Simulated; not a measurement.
Ca (4 atoms in the cell, total charge +6), run with an electronic-structure code.

```
crystal:
  lattice:
    - [-2.1637610024, -2.1637610024, -2.1530447487]
    - [-2.1637610024, -2.1637610024, 2.1530447487]
    - [-9.376441928, 7.9336460916, 0.0]
  atoms:
    - { symbol: Ca, position: [0.9791625, -0.0208375, 0.125] }
    - { symbol: Ca, position: [0.3541375, 0.3541375, 0.875] }
    - { symbol: Ca, position: [-0.1041875, -0.1041875, 0.625] }
    - { symbol: Ca, position: [0.4374875, 0.4374875, 0.375] }
basis:
  ecutwfc: 420
kpoints:
  mp_grid: { grid: [17, 17, 5] }
hamiltonian:
  xc: pbesol
scf:
  occupations: { method: gaussian, width: 0.15 }
  max_iter: 100
output:
  forces: true
  eigenvalues: true
  stress: true
total_charge: 6
```

Run as:
```bash
dft run input.yaml --threads 2 --pin off --max-ram 5120MiB --backend cpu --events-out ev --progress --plain --runs-dir out
```

**Will this run converge, and how?**

The run converged; it took 11 iterations. The residual falls at every step. The input holds a fault (a charge that the system can't hold). The SCF closed all the same, which doesn't make the results meaningful for the real system.

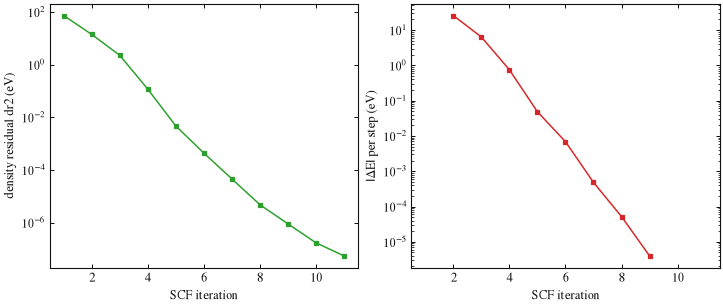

SCF iterations of a calculation: density residual dr2, step-to-step change of the Harris–Foulkes energy. Energy differences below 3 × 10⁻⁶ eV aren't drawn. The starting density is a sum of atomic densities corrected by a trained network.

Cost: the run behind this (4 atoms in its input) needed 66 s of wall time on 2 threads of Intel Xeon at 2.8 GHz (Skylake/Cascade Lake), with a peak memory of 1.5 GiB. The host was shared, so the time is rough. The program was a development build.
